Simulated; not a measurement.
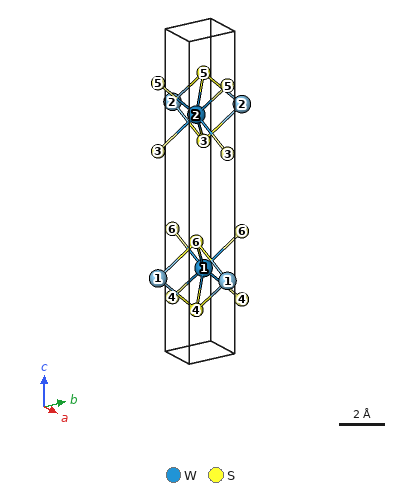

The structure (ball-and-stick view of the cell of the calculation, seen slightly off an axis; neighbours outside the cell are drawn fainter; atoms are numbered from 1 in the order of the input). An atom can appear more than once, as a periodic image.

## WS$_{2}$: single-point calculation

WS$_{2}$ (P6₃/mmc, 6 atoms in the cell), computed with DFT, PBE, plane waves, PAW, spin-polarised.

The structure derives from an entry of the Crystallography Open Database. Some settings of this run were made unusual or wrong on purpose. Figures and captions count atoms from 1; the log counts them from 0 in places.

Input file
```yaml
crystal:
  lattice:
    - [3.187827311134, 7.88674979471e-11, 0.0]
    - [-1.593913655635, 2.760739434281, 0.0]
    - [0.0, 0.0, 14.8571278143]
  atoms:
    - { symbol: W, position: [0.3333333333333, 0.6666666666667, 0.25], spin: 2.0 }
    - { symbol: W, position: [0.6666666666667, 0.3333333333333, 0.75], spin: 2.0 }
    - { symbol: S, position: [0.3333333333333, 0.6666666666667, 0.6442570267] }
    - { symbol: S, position: [0.6666666666667, 0.3333333333333, 0.1442570267] }
    - { symbol: S, position: [0.3333333333333, 0.6666666666667, 0.8557429733] }
    - { symbol: S, position: [0.6666666666667, 0.3333333333333, 0.3557429733] }
basis:
  ecutwfc: 420
  ecutrho_ratio: 4
kpoints:
  mp_grid: { grid: [1, 1, 1] }
hamiltonian:
  xc: pbe
scf:
  occupations: { method: gaussian, width: 0.05 }
  max_iter: 75
output:
  forces: true
  stress: true
magnetization:
  spin_polarized: true
```

Machine: 4 threads of Intel Xeon (Granite Rapids), 64 GiB of memory available, shared host.

Run as:
```bash
dft run input.yaml --threads 4 --pin off --max-ram 7168MiB --backend cpu --events-out ev --progress --plain --runs-dir out
```

Log
```
Engine: dft, x86_64-unknown-linux-gnu
Pseudopotentials: kind: paw
Pseudopotential: W, paw, valence charge 14, recommended cutoff 420 eV (normal), W.paw
Pseudopotential: S, paw, valence charge 6, recommended cutoff 420 eV (normal), S.paw
Functional definition: PBE
  parameter kappa = 0.804
  parameter beta = 0.06672455060314922
  exchange = pbe_x(kappa = kappa, mu = beta*pi^2/3)
  correlation = pbe_c(beta = beta)
Crystal: 6 atoms, lattice volume = 130.754 Å³
Basis set: ecut = 420 eV, 2593 PW (Γ), exchange–correlation on 48×48×200 points (8 copies of the dense FFT grid, shifted against one another)
Bands: 34, of which v1, the nominal top of the filled ones, is band 26 counted from 1 (25 counted from 0)
Symmetry: 24 space group operations
Space group: P63/mmc (ITA 194), of the structure as read, at distance tolerance 5.1e-5 Å
Magnetic group: BNS 194.263 (UNI 1493), of the structure as read, at distance tolerance 5.1e-5 Å
k-points: 1
Non-local potential: W, projectors of the file, l = 0: 3, l = 1: 2, l = 2: 2, l = 3: 1
Non-local potential: S, projectors of the file, l = 0: 2, l = 1: 2, l = 2: 2
PAW form: soft (Blöchl's): semilocal exchange-correlation on the pseudo side does not see the compensation charge
PAW one-centre angular grid: W, 590 points (default); XC on 64 Gauss nodes
PAW one-centre angular grid: S, 110 points (default); XC on 64 Gauss nodes
Initial density: superposition of atomic densities (chi_scale 0.1, normalization cell)
Starting moments: Σ|m| = 4 μB on 2 of 6 sites
Initial wavefunctions: pseudopotential atomic-orbital guess
Functional: x = pbe(κ = 0.804, μ = 0.2195149727645171), c = pbe(β = 0.06672455060314922)
SCF iter   1: F=—  HF=-24366.259764 eV  |F-HF|=—  |Δ(HF+E_count)|=         —  Δρ=5.05e-2 (↑4.36e-2 ↓5.05e-2)  dr2=7.27e0  dr2_m=1.29e0  M=0.000 μB ∫|m|=0.576 μB  β_m=0.30  ethr=3.10e-3  ⟨swp⟩=7.5  Hψ=336  notcnv=0
Mixer restart at iter 1: flushing history
preconditioner: auto → Resta (q_TF=auto, 2.340 Å⁻¹)  ε∞=6.4  [insulator: Δε(μ)=1.872 eV  Ē_g=8.371 eV  σ=0.050 eV  W_gap=1.00  n_scr=28 (ndim 8)  ℏωp=19.5 eV  f_vac=0.162  D(μ)=0.00/eV (n_scr^D=0)  ε∞_Penn≈6.4]
spin=Collinear: Resta preconditioning applied to the charge; magnetization (m = ρ↑ − ρ↓) channel mixes plain (no charge-response kernel on spin).
SCF iter   2: F=—  HF=-24366.355399 eV  |F-HF|=—  |Δ(HF+E_count)|=   9.56e-2  Δρ=3.72e-2 (↑3.08e-2 ↓3.72e-2)  dr2=4.28e0  dr2_m=6.48e-1  M=0.000 μB ∫|m|=0.496 μB  β_m=0.65  ethr=3.10e-3  ⟨swp⟩=2.5  Hψ=114  notcnv=0
SCF iter   3: F=—  HF=-24366.348989 eV  |F-HF|=—  |Δ(HF+E_count)|=   6.41e-3  Δρ=5.68e-3 (↑5.68e-3 ↓5.52e-3)  dr2=2.81e-1  dr2_m=2.79e-3  M=0.000 μB ∫|m|=0.132 μB  β_m=0.66  ethr=3.10e-3  ⟨swp⟩=3.0  Hψ=136  notcnv=0
SCF iter   4: F=—  HF=-24366.475515 eV  |F-HF|=—  |Δ(HF+E_count)|=   1.27e-1  Δρ=3.18e-3 (↑3.18e-3 ↓2.69e-3)  dr2=8.22e-2  dr2_m=9.69e-4  M=0.000 μB ∫|m|=0.104 μB  β_m=0.83  ethr=5.40e-4  ⟨swp⟩=3.0  Hψ=128  notcnv=0
SCF iter   5: F=—  HF=-24366.508293 eV  |F-HF|=—  |Δ(HF+E_count)|=   3.28e-2  Δρ=8.75e-4 (↑6.18e-4 ↓8.75e-4)  dr2=6.49e-3  dr2_m=4.94e-5  M=0.000 μB ∫|m|=0.025 μB  β_m=0.91  ethr=1.58e-4  ⟨swp⟩=2.0  Hψ=120  notcnv=0
SCF iter   6: F=—  HF=-24366.510548 eV  |F-HF|=—  |Δ(HF+E_count)|=   2.25e-3  Δρ=1.96e-4 (↑1.81e-4 ↓1.96e-4)  dr2=6.21e-4  dr2_m=2.46e-6  M=0.000 μB ∫|m|=0.004 μB  β_m=0.96  ethr=1.25e-5  ⟨swp⟩=2.0  Hψ=102  notcnv=0
SCF iter   7: F=—  HF=-24366.510900 eV  |F-HF|=—  |Δ(HF+E_count)|=   3.52e-4  Δρ=5.71e-5 (↑5.71e-5 ↓5.67e-5)  dr2=3.92e-5  dr2_m=3.03e-7  M=0.000 μB ∫|m|=0.002 μB  β_m=0.98  ethr=1.19e-6  ⟨swp⟩=2.0  Hψ=100  notcnv=0
SCF iter   8: F=—  HF=-24366.510926 eV  |F-HF|=—  |Δ(HF+E_count)|=   2.61e-5  Δρ=1.88e-5 (↑1.88e-5 ↓1.10e-5)  dr2=1.96e-6  dr2_m=6.27e-8  M=0.000 μB ∫|m|=0.001 μB  β_m=0.99  ethr=7.55e-8  ⟨swp⟩=2.0  Hψ=100  notcnv=0
SCF iter   9: F=—  HF=-24366.510928 eV  |F-HF|=—  |Δ(HF+E_count)|=   1.68e-6  Δρ=4.34e-6 (↑2.43e-6 ↓4.34e-6)  dr2=6.28e-8  dr2_m=6.18e-9  M=0.000 μB ∫|m|=0.000 μB  β_m=0.99  ethr=3.77e-9  ⟨swp⟩=3.0  Hψ=106  notcnv=0
SCF iter  10: F=—  HF=-24366.510928 eV  |F-HF|=—  |Δ(HF+E_count)|=   8.61e-8  Δρ=1.29e-6 (↑1.29e-6 ↓8.72e-7)  dr2=4.09e-9  dr2_m=8.16e-10  M=0.000 μB ∫|m|=0.000 μB  β_m=1.00  ethr=1.21e-10  ⟨swp⟩=2.0  Hψ=104  notcnv=0
SCF iter  11: F=—  HF=-24366.510928 eV  |F-HF|=—  |Δ(HF+E_count)|=   8.71e-9  Δρ=3.37e-7 (↑3.37e-7 ↓3.26e-7)  dr2=3.27e-10  dr2_m=7.39e-11  M=0.000 μB ∫|m|=0.000 μB  β_m=1.00  ethr=7.87e-12  ⟨swp⟩=3.0  Hψ=131  notcnv=0
SCF iter  12: F=-24366.510928 eV  HF=-24366.510928 eV  |F-HF|=2.91e-11  |Δ(HF+E_count)|=   1.00e-9  Δρ=8.58e-8 (↑6.07e-8 ↓8.58e-8)  dr2=5.43e-11  dr2_m=4.17e-13  M=0.000 μB ∫|m|=0.000 μB  ethr=1.00e-12  ⟨swp⟩=1.0  Hψ=180  notcnv=0
SCF 1 converged in 12 iterations: F = -24366.510928 eV  dr2 = 5.43e-11
  greatest PAW one-centre occupation: 1.000 electrons in one spin orbital (limit 2), on the W atom at site 1 (counted from 0), in its partial waves of l = 0
```

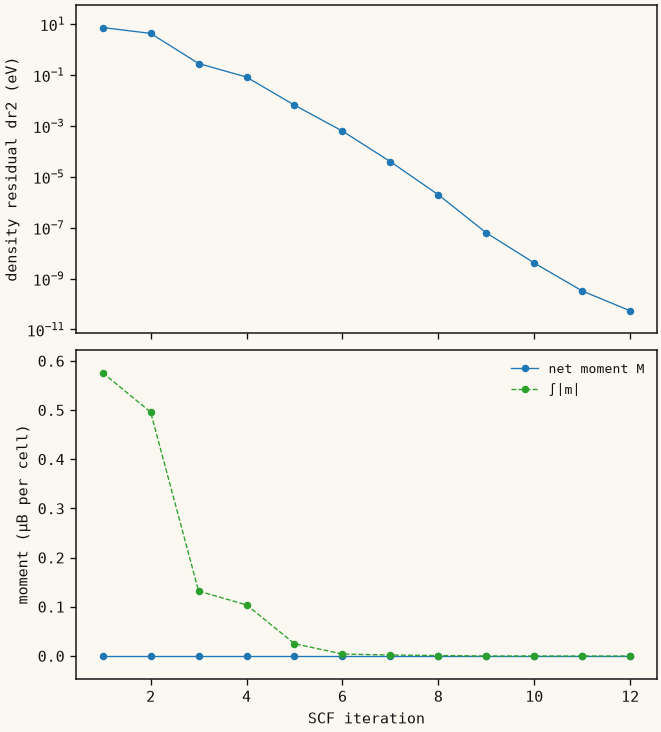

Convergence of the self-consistent field: density residual dr2 and magnetic moment against the SCF iteration. The residual falls at every step. The net moment stays at 0.0 μB per cell, and ∫|m| falls to zero.

```
iteration 12: the least curvature of the free energy that was read at this close is 0.479 (0.568 in the run's own bands): not negative
WARN: the starting moments were not kept: the SCF closed with an absolute magnetisation of 2.7e-6 μB, where they sum to 4 μB in size (2 sites). That is at most 0.1 of that sum. Measured as dr2_m measures the in/out step, that magnetisation stands 4.4e-13 eV from none, at or under the dr2_threshold of 1.0e-7 eV: it is no larger than a step whose dr2_m would equal this threshold. The system may hold no moment; this SCF shows only that its start led to no more than that. To try another start: raise the starting moments (crystal.atoms[].spin, magnetization.per_species, magnetization.initial_magnetization, or on a non-collinear deck that types none of these the spinor_matrix: blocks that start its atoms; where the total moment is fixed, keep their sum and leave initial_magnetization as it is; typed ones take the place of any that the run laid by itself, positive ones on a crystal's lanthanoids without a Hubbard term where scf.initial_density.shell_occupations: [] is typed) or, if the notice of its spin-set hold's release reads "site moments contracting" or "site moments show no strong build", lengthen the hold (scf.mixing.spin_hold: { on: { confirm: 4 } }). Each may lead to a state that holds a moment. A second SCF, from the converged charge density, with the starting moments and any scf.initial_density.shell_occupations laid on it anew, would have followed, and was not run: the deck does not ask for one (magnetization.retry_lost_moments is false, the default). To let it run, set magnetization.retry_lost_moments: true and run the deck again, where that key's refused combinations let it; where memory then withholds it, that run's warning says so.
SCF converged after 12 iterations
Magnetization: 0.0000 μB (26.0000 up, 26.0000 down)
Absolute magnetization: 0.0000 μB (∫|ρ↑−ρ↓|, with the PAW one-centre terms)
Spin contamination: 0.0000 ħ² per cell (⟨S²⟩ above its minimum at these occupations)
Per-site moments (μB) at R_I (Å): [(-4.447314435190143e-7, 0.9981793584169617), (-4.447314434926979e-7, 0.998179358416962), (2.8343854317610467e-7, 0.998179358416962), (2.834385431902002e-7, 0.9981793584169617), (2.8343854312045185e-7, 0.998179358416962), (2.834385431831109e-7, 0.9981793584169617)]
Free energy (F): -24366.510928 eV
Harris-Foulkes:  -24366.510928 eV  (|F-HF|=2.91e-11)
Internal energy: -24366.510928 eV  (E = F + TS)
E sigma→0 (E₀):  -24366.510928 eV
Fermi energy:    9.861834 eV
--- Per-component energies (eV) ---
  E_band       = -487.700211
  E_kinetic    = 1364.023976
  E_local      = -5450.539381  (includes V_loc(G=0)·N_el)
  E_nonlocal   = 114.655555
  E_hartree    = 2293.492474
  E_xc         = -924.903801
  E_vxc        = -830.903088  (∫ρ·V_xc dr)
  E_paw        = -19528.506060  (= ΣΔE_a)
  E_vpaw       = -271.922490  (= ΣTr[D̂ρ^β])
  E_aug_tail   = -0.000123  (compensation charges beyond the density's cutoff)
  E_ewald      = -2234.733568
  E_smearing   = -0.000000  (= −TS)
  E_closure    = 0.000000  (closes the sum)
  Σ components = -24366.510928   (vs F -24366.510928, Δ=0.00e0)
--- Forces (eV/Å), atoms counted from 1 ---
  atom   1  W     -0.00000000     0.00000000     0.00000000
  atom   2  W      0.00000000    -0.00000000     0.00000000
  atom   3  S     -0.00000000     0.00000000     2.27174649
  atom   4  S      0.00000000    -0.00000000     2.27174649
  atom   5  S     -0.00000000     0.00000000    -2.27174649
  atom   6  S      0.00000000    -0.00000000    -2.27174649
  max |Σ_I F_I| component: 2.07e-25 eV/Å
--- Stress (GPa, compression-positive) ---
       25.042171      -0.000000       0.000000
       -0.000000      25.042171       0.000000
        0.000000       0.000000     -16.364193
  P = ⅓ Tr σ = 11.2400 GPa (112.400 kbar)
--- Band table (eV) ---
  k-point 0 ↑: bands = ["-64.1818", "-64.1818", "-28.5014", "-28.5014", "-28.5013", "-28.5013", "-28.5003", "-28.5003", "-6.9085", "-6.8898", "-5.5164", "-5.4812", "1.8002", "1.9739", "5.4998", "5.4998", "5.5009", "5.5009", "5.5636", "6.1214", "6.4796", "6.4796", "6.4829", "6.4829", "8.2532", "8.6767", "11.0477", "11.0477", "11.0586", "11.0586", "11.0618", "11.0618", "11.0632", "11.0632"]
  k-point 0 ↓: bands = ["-64.1818", "-64.1818", "-28.5014", "-28.5014", "-28.5013", "-28.5013", "-28.5003", "-28.5003", "-6.9085", "-6.8898", "-5.5164", "-5.4812", "1.8002", "1.9739", "5.4998", "5.4998", "5.5009", "5.5009", "5.5636", "6.1214", "6.4796", "6.4796", "6.4829", "6.4829", "8.2532", "8.6767", "11.0477", "11.0477", "11.0586", "11.0586", "11.0618", "11.0618", "11.0632", "11.0632"]
```

What the run reported

```tsv
quantity	value
outcome	converged
space group (tolerance 0.01 Å)	P6₃/mmc (194)
electrons treated	52
free energy	−24366.5109 eV
Fermi energy	9.862 eV
gap on the k-point mesh	2.37 eV
net moment of the cell	0.00 μB
integrated absolute moment	0.00 μB
pressure	11.24 GPa
largest force (length of the vector)	2.272 eV/Å
wall time	0.92 s (CPU time 2.7 s)
peak memory	0.42 GiB
```

Diagnosis

The input was spoiled on purpose: one k-point for a small cell (`kpoints.mp_grid.grid`). One point cannot sample the zone of a small cell. The program still converged, but the numbers can't be taken as results for the intended system. Warnings of the run: some starting moments were not kept. So coarse a mesh can miss the band edges, so the true gap of this method can be much smaller, or zero.
